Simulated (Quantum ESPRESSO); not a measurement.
# Structure of MgO₂

MgO₂ (space group R3̄m, No. 166), a = 3.169 Å and c = 10.370 Å. The picture shows the structure after relaxing cell and atoms with PBEsol in Quantum ESPRESSO.

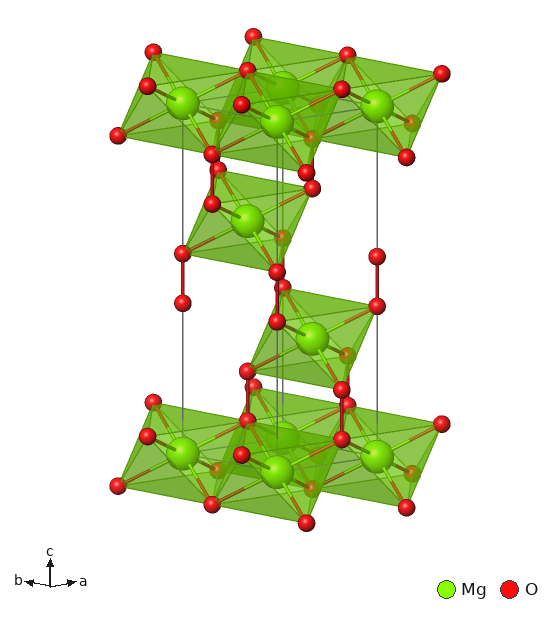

The Mg atoms sit inside the shaded polyhedra. The frame is the conventional cell. Atoms beyond the cell are drawn where they complete the neighbours of those inside.

Around each Mg lie six O, at the corners of a distorted octahedron, 2.08 Å away. The MgO₆ octahedra share edges with one another. Each O is bound to three Mg and one O. Taken together, the bonds run through the whole crystal in three dimensions.

With 3 formula units in a cell of 90.2 Å³ the density is 3.11 g/cm³. The run says nothing on whether this crystal structure is the stable one.

The run (Quantum ESPRESSO's pw.x, cell relaxation, PBEsol, MgO2, 3 atoms, k-mesh 9×9×9, cutoff 92 Ry) took 1.9 min on 4 MPI ranks of Arm Neoverse V2, shared host.

[This study's Quantum ESPRESSO runs used version 7.5.]
